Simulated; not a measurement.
# Bands, cutoff and cost in G0W0 for BiOCl (P4/nmm)

Wanted: a G0W0 gap for BiOCl (P4/nmm) that is converged in bands and cutoff, or an estimate of the limit.

Method: G0W0 on PBE, plane waves, PAW.

### Step 1. Starting point

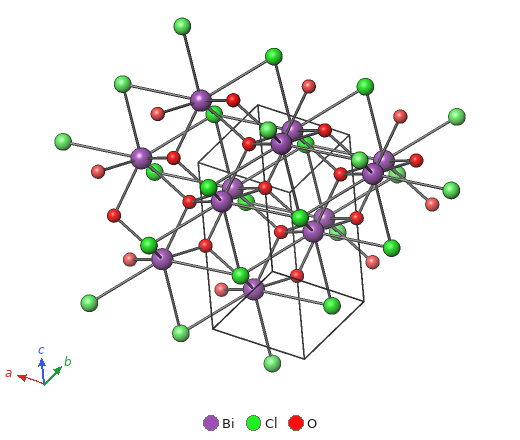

Start, viewed from a free direction; bismuth purple, chlorine green, oxygen red. 2×2×1 cells are drawn. Some periodic images of atoms are drawn too.

The cell and positions come from the Crystallography Open Database and are kept as given unless a step says otherwise. Spin-orbit coupling is left out unless a step names it. The default PAW set here is soft_2. Its files were made with PBE.

### Step 2. 251 empty bands, screening to 100 eV

Now the one-shot GW correction: screening in the RPA, then the self-energy of the levels asked for.

input.yaml

```yaml
crystal:
  lattice:
    - [3.88551, 0.0, 0.0]
    - [0.0, 3.88551, 0.0]
    - [0.0, 0.0, 7.3489]
  atoms:
    - { symbol: Bi, position: [0.5, 0.0, 0.32904] }
    - { symbol: Bi, position: [0.0, 0.5, 0.67096] }
    - { symbol: Cl, position: [0.0, 0.5, 0.1472] }
    - { symbol: Cl, position: [0.5, 0.0, 0.8528] }
    - { symbol: O, position: [0.0, 0.0, 0.5] }
    - { symbol: O, position: [0.5, 0.5, 0.5] }
kpoints:
  mp_grid: { grid: [4, 4, 2] }
hamiltonian:
  xc: pbe
scf:
  occupations: { method: fixed }
gw:
  n_empty_bands: 251
  ecut_chi: 100.0
  qp_bands: [v2, c2]
  qp_kpoints: band_edges
  screening: { model: contour_deformation }
```

Launch:

```
$ dft run input.yaml --threads 3 --pin off --max-ram 64512MiB --backend cuda --events-out ev --progress --plain --runs-dir out --devices 1 --max-vram 24GiB  # rebuilt from the run's record
```

Numbers of over 12 decimals in the logs are rounded to 6 here.

Log:

```text
GPUs: using 1 of 1 available (devices: 1).
Engine: dft, x86_64-unknown-linux-gnu
Pseudopotentials: kind: paw
Pseudopotential: Bi, paw, valence charge 15, recommended cutoff 420 eV (normal), Bi.paw
Pseudopotential: Cl, paw, valence charge 7, recommended cutoff 420 eV (normal), Cl.paw
Pseudopotential: O, paw, valence charge 6, recommended cutoff 420 eV (normal), O.paw
Functional definition: PBE
  parameter kappa = 0.804
  parameter beta = 0.066725
  exchange = pbe_x(kappa = kappa, mu = beta*pi^2/3)
  correlation = pbe_c(beta = beta)
device memory: the entry about to start is reckoned to put 1.4 GiB on a device that reports 66.1 GiB free (of which the cap on the GPU budget leaves the run 24.0 GiB)
GPU FFT provider: cuFFT
GPU libraries: cuBLAS 13.8.1, cuFFT 12.4.0, cuSOLVER 12.3.2
Crystal: 6 atoms, lattice volume = 110.948 Å³
Basis set: ecut = 420 eV, 2177 PW (Γ)
Bands: 34, of which v1, the nominal top of the filled ones, is band 28 counted from 1 (27 counted from 0)
Symmetry: 16 space group operations
Space group: P4/nmm (ITA 129), of the structure as read, at distance tolerance 4.8e-5 Å
k-points: 12 of 32
Non-local potential: Bi, projectors of the file, l = 0: 2, l = 1: 2, l = 2: 2, l = 3: 2
Non-local potential: Cl, projectors of the file, l = 0: 2, l = 1: 2, l = 2: 2
Non-local potential: O, projectors of the file, l = 0: 2, l = 1: 2, l = 2: 1
PAW form: soft (Blöchl's): semilocal exchange-correlation on the pseudo side does not see the compensation charge
PAW one-centre angular grid: Bi, 590 points (default); XC on 64 Gauss nodes
PAW one-centre angular grid: Cl, 110 points (default); XC on 64 Gauss nodes
PAW one-centre angular grid: O, 110 points (default); XC on 64 Gauss nodes
Initial density: superposition of atomic densities (neutral atoms: chi_scale 0, normalization atom), corrected by the library's trained network
Initial wavefunctions: pseudopotential atomic-orbital guess
GPU buffer pool allocated for 36450 grid points (all kernels)
GPU transforms: local potential and band sums: pruned to the plane-wave sphere, on 25×25×50
Functional: x = pbe(κ = 0.804, μ = 0.219515), c = pbe(β = 0.066725)
SCF iter   1: F=—  HF=-28089.399727 eV  |F-HF|=—  |Δ(HF+E_count)|=         —  Δρ=1.42e-3  dr2=1.47e-3  ethr=1.77e-3  ⟨swp⟩=5.0  Hψ=1545  notcnv=0  defer=47
preconditioner: auto → Resta (q_TF=auto, 2.434 Å⁻¹)  ε∞=3.5  [insulator: Δε(μ)=2.714 eV  Ē_g=16.760 eV  n_scr=28 (ndim 8)  ℏωp=26.4 eV  f_vac=0.006  ε∞_Penn≈3.5]
SCF iter   2: F=—  HF=-28089.399960 eV  |F-HF|=—  |Δ(HF+E_count)|=   2.32e-4  Δρ=7.95e-4  dr2=3.34e-4  ethr=2.63e-6  ⟨swp⟩=2.6  Hψ=877  notcnv=0  defer=48
SCF iter   3: F=—  HF=-28089.400297 eV  |F-HF|=—  |Δ(HF+E_count)|=   3.38e-4  Δρ=3.96e-4  dr2=1.06e-4  ethr=5.96e-7  ⟨swp⟩=2.0  Hψ=593  notcnv=0  defer=48
SCF iter   4: F=—  HF=-28089.400456 eV  |F-HF|=—  |Δ(HF+E_count)|=   1.59e-4  Δρ=8.52e-5  dr2=6.45e-6  ethr=1.89e-7  ⟨swp⟩=2.2  Hψ=635  notcnv=0  defer=39
SCF iter   5: F=—  HF=-28089.400458 eV  |F-HF|=—  |Δ(HF+E_count)|=   1.28e-6  Δρ=2.57e-5  dr2=4.25e-7  ethr=1.15e-8  ⟨swp⟩=2.8  Hψ=732  notcnv=0  defer=22
SCF iter   6: F=-28089.400458 eV  HF=-28089.400458 eV  |F-HF|=3.10e-8  |Δ(HF+E_count)|=   6.29e-7  Δρ=6.11e-6  dr2=2.51e-8  ethr=1.79e-10  ⟨swp⟩=9.2  Hψ=1635  notcnv=0
SCF 1 converged in 6 iterations: F = -28089.400458 eV  dr2 = 2.51e-8
  greatest PAW one-centre occupation: 0.991 electrons in one spin orbital (limit 2), on the Bi atom at site 1 (counted from 0), in its partial waves of l = 2
device memory: the entry about to start is reckoned to put 1.9 GiB on a device that reports 66.1 GiB free (of which the cap on the GPU budget leaves the run 24.0 GiB)
NSCF: frozen V_eff on 12 k-points
the band table was solved once the SCF had ended and its energy, with any forces and stress, was formed, with the checks that follow a solve (1614 applications of the Hamiltonian). They found nothing against the state; the energy, forces and stress were not computed again (output.eigenvalues in the input reference)
device memory: the entry about to start is reckoned to put 4.2 GiB on a device that reports 66.1 GiB free (of which the cap on the GPU budget leaves the run 24.0 GiB)
NSCF: frozen V_eff on 12 k-points
G₀W₀ screening: q 1/12
[... further progress lines ...]
SCF converged after 6 iterations
Free energy (F): -28089.400458 eV
Harris-Foulkes:  -28089.400458 eV  (|F-HF|=3.10e-8)
Internal energy: -28089.400458 eV  (E = F + TS)
E sigma→0 (E₀):  -28089.400458 eV
Fermi energy:    7.855748 eV
--- Per-component energies (eV) ---
  E_band       = -195.363495
  E_kinetic    = 1276.490008
  E_local      = -4726.448253  (includes V_loc(G=0)·N_el)
  E_nonlocal   = 1282.353699
  E_hartree    = 1667.607031
  E_xc         = -667.861234
  E_vxc        = -724.925097  (∫ρ·V_xc dr)
  E_paw        = -22960.652727  (= ΣΔE_a)
  E_vpaw       = -638.054941  (= ΣTr[D̂ρ^β])
  E_aug_tail   = 0.004287  (compensation charges beyond the density's cutoff)
  E_ewald      = -3960.893269
  E_smearing   = -0.000000  (= −TS)
  E_closure    = 0.000000  (closes the sum)
  Σ components = -28089.400458   (vs F -28089.400458, Δ=0.00e0)
--- Band table (eV; the first three rows and the last of 12) ---
  k-point 0: bands = [... 24 lower, 6.8671, 6.8671, 6.9540, 7.1891, 11.0669, 11.7666, 13.3116, 13.3116, ... 2 higher]
  k-point 1: bands = [... 24 lower, 7.1252, 7.1252, 7.5311, 7.5550, 10.5742, 10.9879, 13.3304, 13.3304, ... 2 higher]
  k-point 2: bands = [... 24 lower, 6.8721, 7.3780, 7.5722, 7.6281, 12.3154, 12.6715, 12.7969, 13.0129, ... 2 higher]
  k-point 11: bands = [... 24 lower, 6.5172, 6.5172, 7.2835, 7.2835, 12.4544, 12.4544, 14.0456, 14.0456, ... 2 higher]
--- G₀W₀: contour deformation, 6 samples at zero and on the imaginary axis and 1 off it, 32 q-points, 251 empty bands' worth ---
  eigenvalues of the whole cell's RPA ε∞ on this k-mesh (on a slab, of 1 + 4πα/V) = 4.9991, 6.3157, 6.3157; static W/v taken at q = 0 is 0.171131
  bands read: the sum over 279 bands ends inside a degenerate multiplet in 6 slots, whose members it reads at an even weight; the widest, k=4: bands 279 to 280 (counted from 1) at 1/2 each
  gw.qp_kpoints: band_edges: 12 of 12 stored k-points solved, in 2 passes; an edge of the gap read off the rows below is read off those points alone
    ik  band        ε_KS         Σx   Σc(E_QP)       V_xc       Z   E_QP_lin       E_QP  E_QP is
     0    27      6.9540   -21.0511     3.4711   -16.8990  0.7476     6.2648     6.2731  root
     0    28      7.1891   -22.1097     3.1731   -18.4948  0.7564     6.7445     6.7473  root
     0    29     11.0669   -10.7773    -3.6159   -14.8654  0.8111    11.5411    11.5391  root
     0    30     11.7666   -10.7352    -3.5949   -14.8328  0.8041    12.2718    12.2693  root
     1    27      7.5311   -21.1959     3.0135   -17.4406  0.7568     6.7804     6.7894  root
     1    28      7.5550   -23.7797     3.7337   -19.7246  0.7476     7.2322     7.2336  root
     1    29     10.5742    -9.7900    -3.4848   -13.6576  0.8157    10.9583    10.9570  root
     1    30     10.9879    -9.4308    -3.7490   -13.6020  0.8174    11.4118    11.4102  root
     2    27      7.5722   -22.6082     3.0881   -19.1545  0.7586     7.2048     7.2065  root
     2    28      7.6281   -21.9395     3.1228   -18.2408  0.7560     7.0472     7.0521  root
     2    29     12.3154   -11.3337    -3.6204   -15.5968  0.7966    12.9625    12.9581  root
     2    30     12.6715   -10.7963    -3.8760   -15.2949  0.7963    13.2989    13.2942  root
     3    27      7.3507   -21.6117     3.1977   -17.7712  0.7542     6.7012     6.7078  root
     3    28      7.7849   -22.9612     3.1177   -19.4941  0.7579     7.4340     7.4355  root
     3    29     12.0314   -11.4502    -3.5291   -15.5800  0.7973    12.6360    12.6322  root
     3    30     12.3302   -10.9708    -3.7415   -15.3104  0.7989    12.9322    12.9282  root
     4    27      7.8545   -22.1579     2.8224   -18.8952  0.7632     7.4117     7.4142  root
     4    28      7.8545   -22.1579     2.8224   -18.8952  0.7632     7.4117     7.4142  root
     4    29     12.5699   -11.1775    -3.6046   -15.3895  0.7958    13.1812    13.1773  root
     4    30     12.5699   -11.1775    -3.6046   -15.3895  0.7958    13.1812    13.1773  root
     5    27      7.8557   -21.9777     2.8588   -18.6357  0.7623     7.3694     7.3725  root
     5    28      7.8557   -21.9777     2.8588   -18.6357  0.7623     7.3694     7.3725  root
     5    29     12.3737   -10.8286    -3.5938   -14.9870  0.7998    12.9416    12.9383  root
     5    30     12.3737   -10.8286    -3.5938   -14.9870  0.7998    12.9416    12.9383  root
[...]
10    27      7.2832   -26.2003     4.7693   -21.2746  0.7315     7.1265     7.1268  root
    10    28      7.2832   -26.2003     4.7693   -21.2746  0.7315     7.1265     7.1268  root
    10    29     12.0685   -10.7866    -3.6645   -15.0026  0.8056    12.6230    12.6200  root
    10    30     12.0685   -10.7866    -3.6645   -15.0026  0.8056    12.6230    12.6200  root
    11    27      7.2835   -26.1965     4.7660   -21.2742  0.7315     7.1268     7.1271  root
    11    28      7.2835   -26.1965     4.7660   -21.2742  0.7315     7.1268     7.1271  root
    11    29     12.4544   -12.0627    -3.6278   -16.3041  0.7968    13.0720    13.0680  root
    11    30     12.4544   -12.0627    -3.6278   -16.3041  0.7968    13.0720    13.0680  root
```

Wall time 8.8 s (1 × NVIDIA H100 80GB HBM3 (shared by 3 runs) with 3 threads of AMD EPYC 7R13 (Zen 3), shared host); peak memory 1.4 GiB.

In the SCF lines HF is the Harris–Foulkes energy and dr2 the Hartree energy of the density residual, in eV; the loop may stop once dr2 is under the threshold and the program's other checks hold. Hψ counts applications of the Hamiltonian.

Numbers from this step:

* bands summed: 279
* RPA ε∞ on this mesh (eigenvalues): 4.999, 6.316, 6.316
* plane waves in the screening matrix: 247
* q-points in the mesh: 32
* G0W0 gap on the mesh: 3.521 eV
* k of the valence top: 0, 0.25, -0.5
* k of the conduction bottom: 0, 0, -0.5
* starting gap on the mesh: 2.718 eV
* Z at the valence top: 0.7579
* Z at the conduction bottom: 0.8157
* least direct G0W0 gap on the computed points: 3.723 eV

The gap on the mesh goes from 2.72 eV to 3.52 eV, a correction of +0.80 eV, though a band edge has moved to another state.

### Step 3. 712 empty bands, screening to 200 eV

Another rung: the empty bands reach about as high as the screening cutoff, so the two stay in balance.

input.yaml: that of step 2 with these lines changed.

```diff
@@ -19,4 +19,4 @@
 gw:
-  n_empty_bands: 251
-  ecut_chi: 100.0
+  n_empty_bands: 712
+  ecut_chi: 200.0
   qp_bands: [v2, c2]
```

Log:

```text
GPUs: using 1 of 1 available (devices: 1).
[...]
GPU FFT provider: cuFFT
GPU libraries: cuBLAS 13.8.1, cuFFT 12.4.0, cuSOLVER 12.3.2
Crystal: 6 atoms, lattice volume = 110.948 Å³
Basis set: ecut = 420 eV, 2177 PW (Γ)
Bands: 34, of which v1, the nominal top of the filled ones, is band 28 counted from 1 (27 counted from 0)
[... 1 set-up line as in the run before ...]
[...]
k-points: 12 of 32
[...]
GPU buffer pool allocated for 36450 grid points (all kernels)
[...]
SCF iter   1: F=—  HF=-28089.399727 eV  |F-HF|=—  |Δ(HF+E_count)|=         —  Δρ=1.42e-3  dr2=1.47e-3  ethr=1.77e-3  ⟨swp⟩=5.0  Hψ=1545  notcnv=0  defer=47
[...]
SCF iter   6: F=-28089.400458 eV  HF=-28089.400458 eV  |F-HF|=3.10e-8  |Δ(HF+E_count)|=   6.29e-7  Δρ=6.11e-6  dr2=2.51e-8  ethr=1.79e-10  ⟨swp⟩=9.2  Hψ=1635  notcnv=0
SCF 1 converged in 6 iterations: F = -28089.400458 eV  dr2 = 2.51e-8
[...]
NSCF: frozen V_eff on 12 k-points
[...]
G₀W₀ screening: q 1/12
[... further progress lines ...]
SCF converged after 6 iterations
Free energy (F): -28089.400458 eV
[...]
Internal energy: -28089.400458 eV  (E = F + TS)
E sigma→0 (E₀):  -28089.400458 eV
Fermi energy:    7.855748 eV
[...]
--- Band table (eV; the first three rows and the last of 12) ---
  k-point 0: bands = [... 24 lower, 6.8671, 6.8671, 6.9540, 7.1891, 11.0669, 11.7666, 13.3116, 13.3116, ... 2 higher]
  k-point 1: bands = [... 24 lower, 7.1252, 7.1252, 7.5311, 7.5550, 10.5742, 10.9879, 13.3304, 13.3304, ... 2 higher]
  k-point 2: bands = [... 24 lower, 6.8721, 7.3780, 7.5722, 7.6281, 12.3154, 12.6715, 12.7969, 13.0129, ... 2 higher]
  k-point 11: bands = [... 24 lower, 6.5172, 6.5172, 7.2835, 7.2835, 12.4544, 12.4544, 14.0456, 14.0456, ... 2 higher]
[...]
0    27      6.9540   -21.0511     3.1903   -16.8990  0.7445     5.9752     5.9924  root
     0    28      7.1891   -22.1097     2.8007   -18.4948  0.7521     6.3648     6.3749  root
     0    29     11.0669   -10.7773    -3.8519   -14.8654  0.8090    11.3036    11.3031  root
     0    30     11.7666   -10.7352    -3.8606   -14.8328  0.8026    12.0042    12.0036  root
     1    27      7.5311   -21.1959     2.6691   -17.4406  0.7538     6.4247     6.4449  root
     1    28      7.5550   -23.7797     3.3683   -19.7246  0.7426     6.8613     6.8683  root
     1    29     10.5742    -9.7900    -3.6759   -13.6576  0.8139    10.7662    10.7658  root
     1    30     10.9879    -9.4308    -3.9924   -13.6020  0.8164    11.1671    11.1667  root
[...]
11    27      7.2835   -26.1965     4.4287   -21.2742  0.7253     6.7861     6.7899  root
    11    28      7.2835   -26.1965     4.4287   -21.2742  0.7253     6.7861     6.7899  root
    11    29     12.4544   -12.0627    -3.9015   -16.3041  0.7943    12.7954    12.7943  root
    11    30     12.4544   -12.0627    -3.9015   -16.3041  0.7943    12.7954    12.7943  root
```

Wall time 17 s (1 × NVIDIA H100 80GB HBM3 (shared by 3 runs) with 3 threads); peak memory 2.4 GiB.

Numbers from this step:

```
bands summed                                 : 740
RPA ε∞ on this mesh (eigenvalues)            : 4.965, 6.246, 6.246
plane waves in the screening matrix          : 741
q-points in the mesh                         : 32
G0W0 gap on the mesh                         : 3.737 eV
k of the valence top                         : 0, 0.25, -0.5
k of the conduction bottom                   : 0, 0, -0.5
starting gap on the mesh                     : 2.718 eV
Z at the valence top                         : 0.7533
Z at the conduction bottom                   : 0.8139
least direct G0W0 gap on the computed points : 3.898 eV
```

Against the run with 4×4×2 mesh, 251 empty bands, screening to 100 eV, the gap moves by +0.22 eV.

### Step 4. Changing the frequency model: 4×4×2 mesh, 712 empty bands, screening to 200 eV, plasmon pole

A plasmon pole stands in for the full frequency dependence of the screening; this run shows what that costs in accuracy.

input.yaml: that of step 3 with these lines changed.

```diff
@@ -23,2 +23,2 @@
   qp_kpoints: band_edges
-  screening: { model: contour_deformation }
+  screening: { model: godby_needs }
```

Log:

```text
GPUs: using 1 of 1 available (devices: 1).
[...]
GPU FFT provider: cuFFT
GPU libraries: cuBLAS 13.8.1, cuFFT 12.4.0, cuSOLVER 12.3.2
Crystal: 6 atoms, lattice volume = 110.948 Å³
Basis set: ecut = 420 eV, 2177 PW (Γ)
Bands: 34, of which v1, the nominal top of the filled ones, is band 28 counted from 1 (27 counted from 0)
[... 1 set-up line as in the run before ...]
[...]
k-points: 12 of 32
[...]
1    30     10.9879    -9.4308    -3.9347   -13.6020  0.8321    11.2247    11.2244  root
[...]
11    27      7.2835   -26.1965     4.5561   -21.2742  0.7518     6.9162     6.9172  root
    11    28      7.2835   -26.1965     4.5561   -21.2742  0.7518     6.9162     6.9172  root
    11    29     12.4544   -12.0627    -3.8118   -16.3041  0.8152    12.8850    12.8839  root
    11    30     12.4544   -12.0627    -3.8118   -16.3041  0.8152    12.8850    12.8839  root
[key lines of the parts left out:]
SCF converged after 6 iterations
Free energy (F): -28089.400458 eV
Fermi energy:    7.855748 eV
```

The job ended after 29 s (1 × NVIDIA H100 80GB HBM3 (shared by 3 runs) with 3 threads; peak memory 2.8 GiB; 56 s of CPU time).

Numbers from this step:

| Quantity | Value |
| --- | --- |
| bands summed | 740 |
| plasmon-pole fit frequency | 26.38 eV |
| RPA ε∞ on this mesh (eigenvalues) | 4.965, 6.246, 6.246 |
| plane waves in the screening matrix | 741 |
| G0W0 gap on the mesh | 3.662 eV |
| k of the valence top | 0, 0.25, -0.5 |
| k of the conduction bottom | 0, 0, -0.5 |
| starting gap on the mesh | 2.718 eV |
| least direct G0W0 gap on the computed points | 3.830 eV |

Against the run with 4×4×2 mesh, 712 empty bands, screening to 200 eV, the gap moves by −0.07 eV.

### Step 5. Side by side

Times are wall times on 1 × NVIDIA H100 80GB HBM3 (shared by 3 runs) with 3 threads of AMD EPYC 7R13 (Zen 3), shared host, good to a factor of about two.

| mesh | files | frequency | bands summed | cutoff (eV) | start (eV) | G0W0 (eV) | time | host memory (GiB) |
| --- | --- | --- | --- | --- | --- | --- | --- | --- |
| 4×4×2 | default PAW | contour deformation | 279 | 100 | 2.718 | 3.521 | 8.8 s | 1.4 |
| 4×4×2 | default PAW | contour deformation | 740 | 200 | 2.718 | 3.737 | 17 s | 2.4 |
| 4×4×2 | default PAW | plasmon pole | 740 | 200 | 2.718 | 3.662 | 29 s | 2.8 |

The parts of the quasiparticle energy at the two band edges (eV; QP = start + Σx + Σc − Vxc):

| run | edge | start | Σx | Σc | Vxc | Z | QP |
| --- | --- | --- | --- | --- | --- | --- | --- |
| 279 bands | valence top | 7.78 | -22.96 | 3.12 | -19.49 | 0.76 | 7.44 |
| 279 bands | conduction bottom | 10.57 | -9.79 | -3.48 | -13.66 | 0.82 | 10.96 |
| 740 bands | valence top | 7.78 | -22.96 | 2.71 | -19.49 | 0.75 | 7.03 |
| 740 bands | conduction bottom | 10.57 | -9.79 | -3.68 | -13.66 | 0.81 | 10.77 |

 Where G0W0 reorders the edges (279 bands and 740 bands), the two states listed lie further apart at the start than the starting gap.

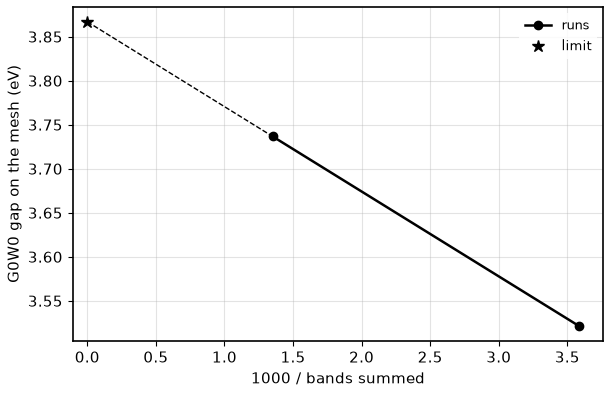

The gap against one over the number of bands; the dashed line carries the two highest rungs to the limit.

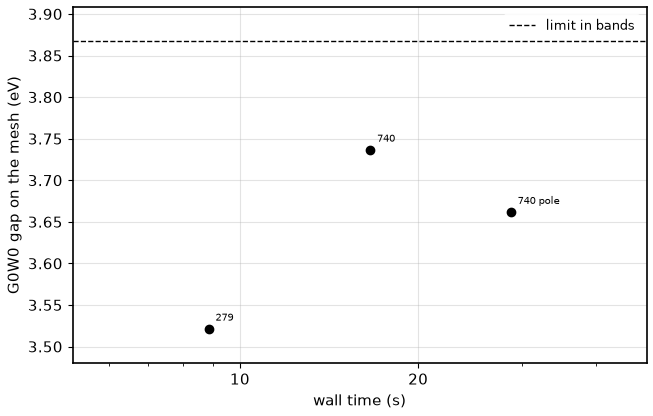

Result against wall time.

### Step 6. What came out

```
279 bands, 100 eV                   : 3.521 eV
740 bands, 200 eV                   : 3.737 eV
estimated limit in bands and cutoff : 3.87 eV
mesh and start                      : 4×4×2, PBE
```

**Reading.** A line in one over the bands through the two rungs gives 3.87 eV, +0.13 eV from the top rung; with two points alone it is an unchecked estimate. The rungs stand 0.35 eV (279 bands) and 0.13 eV (740 bands) from it. From 279 to 740 bands the gap moves by +0.22 eV. Σc changes by −0.41 eV at the valence top and −0.19 eV at the conduction bottom, so the valence edge carries most of the change. The plasmon-pole model gives −0.07 eV against contour deformation, 7 % of the correction, and saved no time in this program. The 4×4×2 mesh misses a band edge: over a band path and its finer mesh (run apart) the PBE gap is 2.63 eV, so the G0W0 gap over the zone may lie about 0.09 eV below its value on the mesh. The 4×4×2 mesh is coarse for this cell (its supercell is 15 Å along the shortest edge). The RPA ε∞ on it, from the PBE start, is 4.97 and 6.25; such meshes misread the long-range screening, most where the gap is narrow. Where an edge is built on 6p states of lead, bismuth or thallium, scalar-relativistic gaps usually stand too wide, by a few tenths to over one eV. The many-body steps are scalar-relativistic: spin-orbit coupling is not in them.

[Paths, hosts, dates, memory and timing lines, banners, echoed tables and standing remarks are left out of the program output.]

[Logs are printed without paths, hosts, clocks, repeated set-up lines and the standing remarks that a program may print on its own settings, such as how far it seeks lower states.]

[Runs of the session that timed out or met a known fault of the program may be left out.]

[Cells called generated may have been cut or substituted from an entry of the Crystallography Open Database or the Materials Project.]

[Hosts, paths, dates, database ids (printed as entryN), source tags and the programs' standing remarks are cut or masked in the printed files.]
